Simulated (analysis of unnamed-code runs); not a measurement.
# Levels of Cl_Zn in a monolayer of ZnCl₂

Cl on a Zn site (Cl_Zn) in a single layer of ZnCl₂, cut from the P4₂/nmc crystal, in a cell of 48 atoms before the defect (PBE). Dots mark filled levels, one electron each.

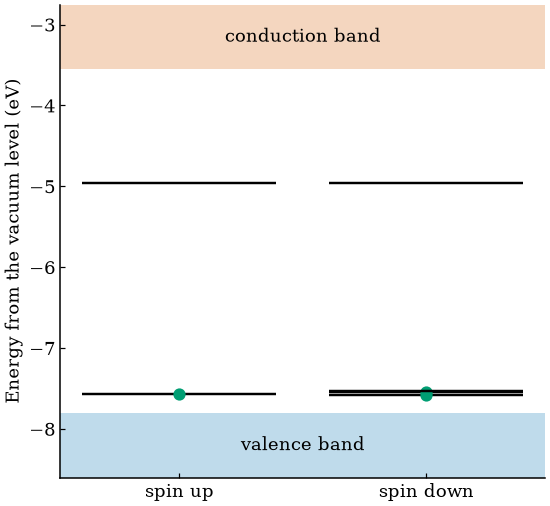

The host's gap runs from 7.80 to 3.55 eV below the vacuum, so it is 4.25 eV wide. PBE makes the gap too small as a rule. More than 0.15 eV from its edges the defect has three filled levels, 0.23 eV (spin down), 0.24 eV (spin up) and 0.26 eV (spin down) above the valence edge, and three empty ones, 0.28 eV (spin down), 2.84 eV (spin up) and 2.84 eV (spin down) above the valence edge. With a total moment of 1 μB the two spins have different levels. The neutral defect costs 1.22 eV under Cl-rich and 6.56 eV under Zn-rich conditions. Only a total moment of 1 μB was run, so a state with another moment may lie lower. Two more levels (two filled) lie closer to the band edges and are left out, since in such a cell they can't be told from the host's. The layer was cut from the bulk crystal; whether it can stand alone isn't tested. These are one-particle levels of the neutral defect at the zone centre; they show where charge could go, not at which Fermi level the charge changes.

Unless a measurement is named, the values are calculated.

Measured cost of this study's runs, whether or not they are used above (cutoff 420 eV), all on 1 × NVIDIA GB200 (shared by up to 2 runs) with 32 threads of Arm Neoverse V2, shared host:

| run | level | formula | atoms | charge | k-mesh | wall time |
| --- | --- | --- | --- | --- | --- | --- |
| cell relaxation | PBE | ZnCl2 | 3 | 0 | 9×9×1 | 2.7 s |
| SCF | PBE | ZnCl2 | 48 | 0 | 1×1×1 | 1.5 s |
| relaxation of atoms | PBE | ZnCl2 | 48 | 0 | 1×1×1 | 3.8 s |
| SCF and bands | PBE | ZnCl2 | 3 | 0 | 4×4×1 | 2 s |
| relaxation of atoms | PBE, spin-polarised | Zn5Cl11 | 48 | 0 | 1×1×1 | 28 s |
| relaxation of atoms | PBE | Zn5Cl11 | 48 | +1 | 1×1×1 | 20 s |
| SCF and DOS | PBE, spin-polarised | Zn5Cl11 | 48 | 0 | 1×1×1 | 7.3 s |
| SCF and DOS | PBE | Zn5Cl11 | 48 | +1 | 1×1×1 | 4.5 s |
